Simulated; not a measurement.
**CH3BClF: single-point calculation**

System: CH3BClF.
Method: RKS r2SCAN-D4/def2-TZVPP.

The geometry comes from this level: PBE0-D4/def2-TZVP.

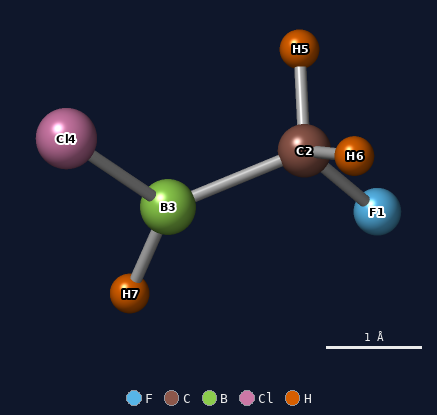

*The input geometry (ball-and-stick view, seen at a tilt; atoms are numbered from 1 in the order of the input).*

Summary

```tsv
quantity	value
outcome	converged
total energy	−17001.4756 eV
mean-field energy	−17001.4498 eV
dispersion energy	−0.0258 eV
SCF solution under orbital rotations	stable
hardware	2 threads of Arm Neoverse V2, 23 GiB of memory available, shared host
wall time	4.1 s (CPU time 7.8 s)
peak memory	0.38 GiB
```

Input
```yaml
crystal:
  periodic: [false, false, false]
  atoms:
    - {symbol: F, position_ang: [0.277189, 1.155114, -1.595386]}
    - {symbol: C, position_ang: [-0.104252, 0.872090, -0.295198]}
    - {symbol: B, position_ang: [0.077470, -0.628831, 0.087189]}
    - {symbol: Cl, position_ang: [-0.366423, -1.116582, 1.700440]}
    - {symbol: H, position_ang: [-1.153844, 1.171765, -0.167111]}
    - {symbol: H, position_ang: [0.477103, 1.510072, 0.385086]}
    - {symbol: H, position_ang: [0.500161, -1.454294, -0.658364]}
basis:
  gaussian: {orbitals: def2-TZVPP}
hamiltonian: {xc: r2scan, dispersion: d4}
```

Run as:
```bash
dft run in.yaml --threads 2 --pin off --events-out ev --progress --plain --max-ram 4352MiB
```

Log
```
Functional definition: r2SCAN
  name "r2SCAN"
  cite "Furness, Kaplan, Ning, Perdew & Sun, J. Phys. Chem. Lett. 11, 8208 (2020) doi:10.1021/acs.jpclett.0c02405"
  cite "Furness, Kaplan, Ning, Perdew & Sun, J. Phys. Chem. Lett. 11, 9248 (2020) doi:10.1021/acs.jpclett.0c03077"
  parent r2scan
  parameter k0 = 0.174
  parameter k1 = 0.065
  parameter a1 = 4.9479
  exchange = r2scan_x(k0 = k0, k1 = k1, a1 = a1)
  correlation = r2scan_c
976 factors; their error is unknown
mean field evaluation 1: about -16996.9163 eV, gradient 4.4e1 eV
mean field evaluation 2: about -16993.7469 eV, gradient 5.6e1 eV
mean field evaluation 4: about -17001.4558 eV, gradient 2.7e0 eV
mean field evaluation 8: about -17001.4755 eV, gradient 6.8e-2 eV
mean field evaluation 16: about -17001.4498 eV, gradient 1.1e-4 eV
mean field -17001.44981221 eV, -624.7917566020 hartree, gradient 1.5e-5 eV, S^2 0.000000; 0 other end points of the search recorded, 0 dependent functions left out
reference -17001.44982239 eV, -624.7917569764 hartree; 20, 20 occupied and 157, 157 virtual orbitals, 976 factors
Total energy: -17001.47557360 eV, -624.7927033158 hartree
```
